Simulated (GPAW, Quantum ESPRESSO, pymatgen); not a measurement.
# Na2Te: relaxed cells against the measured structure, part 2 of 2

A determination of Na2Te (Inorganic Chemistry 31 2127 1992; from the Crystallography Open Database) has the symmetry Fm-3m by its coordinates and, in the standard setting, a = 7.3000 Å; the temperature isn't stated. Of 1 other database entry left by a screen for date, conditions and known doubts (one for each paper, copies merged, outliers from papers on other subjects dropped), 1 agrees within 0.3 % on the edges; its volume differs by +0.6 %. The edges are given to two decimals, so volume errors under about 0.2 % aren't resolved. The calculations give a static lattice, without the thermal and zero-point expansion that the measured cell holds, so a cell somewhat smaller than measured can be the better one. How near does each level of theory come, and at what cost?

Plane-wave DFT relaxations.

So far, conv a (Å): step 2 (PBEsol, the base run (Quantum ESPRESSO, GBRV 1.5 ultrasoft)) 7.25; step 3 (LDA) 7.12; step 4 (vdW-DF-cx) 7.33; step 5 (rVV10) 7.30.

**6. rev-vdW-DF2**

Level of this step: DFT, rev-vdW-DF2, plane waves, GBRV 1.5 ultrasoft potentials, scalar-relativistic, no spin, cell and ions relaxed at zero pressure, no thermal or zero-point expansion (Quantum ESPRESSO).

rev-vdW-DF2 pairs the second vdW-DF kernel with a softer exchange; it runs on the PBE potentials.

Input file pw.in:

```
&control
  calculation = 'vc-relax'
  pseudo_dir = './'
  outdir = './tmp'
  disk_io = 'none'
  tstress = .true.
  tprnfor = .true.
  forc_conv_thr = 3.89e-04
  etot_conv_thr = 1.0e-4
  nstep = 60
/
&system
  ibrav = 0
  nat = 3
  ntyp = 2
  ecutwfc = 40
  ecutrho = 240
  occupations = 'smearing'
  smearing = 'fd'
  degauss = 0.00367
  input_dft = 'vdw-df2-b86r'
/
&electrons
  conv_thr = 1.5e-08
  mixing_beta = 0.4
  electron_maxstep = 120
/
&ions
/
&cell
  press_conv_thr = 0.15
/
ATOMIC_SPECIES
  Na 22.990 na_pbe_v1.5.uspp.F.UPF
  Te 127.600 te_pbe_v1.uspp.F.UPF
CELL_PARAMETERS angstrom
  0.00000000 3.65000000 3.65000000
  3.65000000 0.00000000 3.65000000
  3.65000000 3.65000000 0.00000000
ATOMIC_POSITIONS crystal
  Na 0.25000000 0.25000000 0.25000000
  Na 0.75000000 0.75000000 0.75000000
  Te 0.00000000 0.00000000 0.00000000
K_POINTS automatic
  8 8 8 0 0 0
```

Run with:

```
> OMP_NUM_THREADS=1 mpirun -n 4 pw.x -nk 4 -in pw.in > pw.x.log
```

What it wrote:

```text
[banner, memory and clock lines left out]
Program PWSCF v.7.5 starts

          URL

     IMPORTANT: XC functional enforced from input :
     Exchange-correlation= VDW-DF2-B86R
                           (   1   4  26   0   2   0   0)
     Any further DFT definition will be discarded
     Please, verify this is what you really want

     Message from routine setup:
     using ibrav=0 with symmetry is DISCOURAGED, use correct ibrav instead

[...]
0.00000000   0.00000000  -0.00000058            0.00        0.00       -0.09

     Message from routine punch:
     Nothing written, as per user request (disk_io='none')

     [... timings left out ...]
Note: The following floating-point exceptions are signalling: IEEE_UNDERFLOW_FLAG
Note: The following floating-point exceptions are signalling: IEEE_UNDERFLOW_FLAG
Note: The following floating-point exceptions are signalling: IEEE_UNDERFLOW_FLAG
Note: The following floating-point exceptions are signalling: IEEE_UNDERFLOW_FLAG
[key lines of the parts left out:]
!    total energy              =    -217.42761470 Ry
the Fermi energy is     2.8063 ev
convergence has been achieved in  10 iterations
```

Elapsed: 69 s, on 4 MPI ranks of Arm Neoverse V1, shared host; peak memory 0.68 GiB; 4.6 min of CPU time.

Conventional cell: a = 7.2951 Å (-0.07 %); volume 32.353 Å³ an atom.

rev-vdW-DF2: volume error -0.2 %, against -1.9 % for PBEsol; the edges move by 0.57 % at most.

**7. LDA (GPAW)**

Another program, GPAW, with other potentials tests how much of the LDA result belongs to the implementation.

An ASE script drives it: GPAW 26.7.0, plane waves to 700 eV, k-mesh 8×8×8, Fermi–Dirac 0.05 eV, symmetry fixed, BFGS on atoms and cell to 0.01 eV/Å.

Run with:

```
> OMP_NUM_THREADS=1 mpirun -n 4 gpaw python run.py > run.log
```

What it wrote:

```text
Step     Time          Energy          fmax
BFGS:    0 --:--:--       -9.558014        0.300646
BFGS:    1 --:--:--       -9.561785        0.285164
BFGS:    2 --:--:--       -9.593093        0.030756
BFGS:    3 --:--:--       -9.593422        0.002686
converged: True
cell: [ 5.03325  5.03325  5.03325 60.      60.      60.     ]
pressure (GPa): -0.014
```

Conventional cell: a = 7.1181 Å (-2.49 %); volume 30.055 Å³ an atom.

LDA (GPAW): volume error -7.3 %, against -7.3 % for LDA; the edges move by 0.01 % at most.

**8. PBEsol-D3(BJ)**

Semilocal functionals miss long-range dispersion, so an attractive term is added, which should shrink the cell.

Changes to pw.in since step 6:

```diff
@@ -20,3 +20,5 @@
   degauss = 0.00367
-  input_dft = 'vdw-df2-b86r'
+  vdw_corr = 'dft-d3'
+  dftd3_version = 4
+  dftd3_threebody = .false.
 /
@@ -33,4 +35,4 @@
 ATOMIC_SPECIES
-  Na 22.990 na_pbe_v1.5.uspp.F.UPF
-  Te 127.600 te_pbe_v1.uspp.F.UPF
+  Na 22.990 na_pbesol_v1.5.uspp.F.UPF
+  Te 127.600 te_pbesol_v1.uspp.F.UPF
 CELL_PARAMETERS angstrom
```

Run with:

```
> OMP_NUM_THREADS=1 mpirun -n 4 pw.x -nk 4 -in pw.in > pw.x.log
```

What it wrote:

```text
[banner, memory and clock lines left out]
Program PWSCF v.7.5 starts

          URL

     Message from routine setup:
     using ibrav=0 with symmetry is DISCOURAGED, use correct ibrav instead

     G-vector sticks info

     bravais-lattice index     =            0
     lattice parameter (alat)  =       9.7545  a.u.
     unit-cell volume          =     656.3042 (a.u.)^3
     number of atoms/cell      =            3
[...]
Total force =     0.000000     Total SCF correction =     0.000000

     Computing stress (Cartesian axis) and pressure

          total   stress  (Ry/bohr**3)                   (kbar)     P=        0.09
[...]
-0.00000000   0.00000060   0.00000000           -0.00        0.09        0.00
  -0.00000000   0.00000000   0.00000060           -0.00        0.00        0.09

     Message from routine punch:
     Nothing written, as per user request (disk_io='none')

     [... timings left out ...]
[key lines of the parts left out:]
!    total energy              =    -217.01787866 Ry
the Fermi energy is     3.2973 ev
convergence has been achieved in   9 iterations
```

Run time: 41 s. Hardware: 4 MPI ranks; peak memory 0.38 GiB; 2.7 min of CPU time.

Conventional cell: a = 7.0986 Å (-2.76 %); volume 29.808 Å³ an atom.

PBEsol-D3(BJ): volume error -8.1 %, against -1.9 % for PBEsol; the edges move by 2.14 % at most.

**9. Side by side**

```
          run  Δa (%)  ΔV (%)  wall time
       PBEsol   -0.64    -1.9       34 s
          LDA   -2.50    -7.3       39 s
    vdW-DF-cx   +0.35    +1.1       68 s
        rVV10   +0.03    +0.1       42 s
  rev-vdW-DF2   -0.07    -0.2       69 s
   LDA (GPAW)   -2.49    -7.3          –
PBEsol-D3(BJ)   -2.76    -8.1       41 s
```

Quantum ESPRESSO times are on 4 MPI ranks of Arm Neoverse V1, shared host.

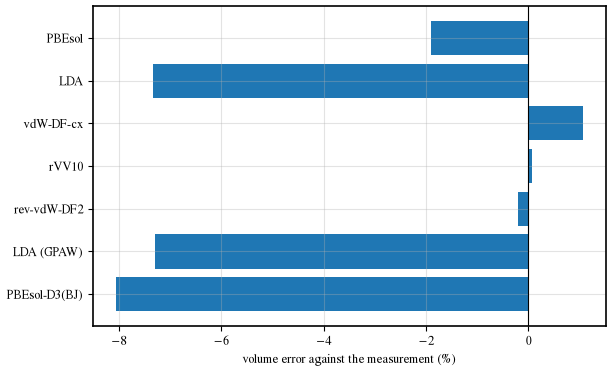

Volume error of each run; bars to the left are cells smaller than measured.

**10. Outcome**

```yaml
measured_volume: 32.418 Å³ an atom
range_over_the_levels_shown_base_settings: -8.1 to +1.1 %
a_rvv10: 7.3018 Å (measured 7.3000 Å)
```

In words: Among the levels shown here at base settings, second runs of a level in another program or with other potentials apart, nearest the measured volume is rVV10 (+0.1 %) and furthest PBEsol-D3(BJ) (-8.1 %). Thermal and zero-point motion add to the measured volume, from a few tenths of a percent in stiff or open networks to a few percent in soft salts, soft metals and crystals of the lightest elements, and a static lattice lacks it, so the fair target lies somewhat below the measured value, by an amount that wasn't calculated. The other entries differ from the reference by up to 0.6 % in volume. The order among levels that lie close together is therefore not settled, and convergence was looked at for the base level at most. PBEsol adds 5.4 points of volume to LDA, and both lie below the measurement. Dispersion changes the volume by -6.2 points in PBEsol-D3(BJ). LDA (GPAW) lands 0.0 points from the LDA run in Quantum ESPRESSO; its own cutoff and mesh weren't tested. No run shown here has spin-orbit coupling, which can matter for elements this heavy. Among the Quantum ESPRESSO levels shown, wall times run from 34 s (PBEsol) to 69 s (rev-vdW-DF2); they depend on the number of relaxation steps and on a shared host as well as on the functional. The series held 8 more runs that this account leaves out, of which 2 used unsound settings on purpose. Their results may lie outside the ranges given here.

[Logs are printed without paths, hosts, clocks, repeated set-up lines and the standing remarks that a program may print on its own settings, such as how far it seeks lower states.]

[Hosts, paths, dates, database ids (printed as entryN), source tags and the programs' standing remarks are cut or masked in the printed files.]

[Quantum ESPRESSO's closing line is left out.]
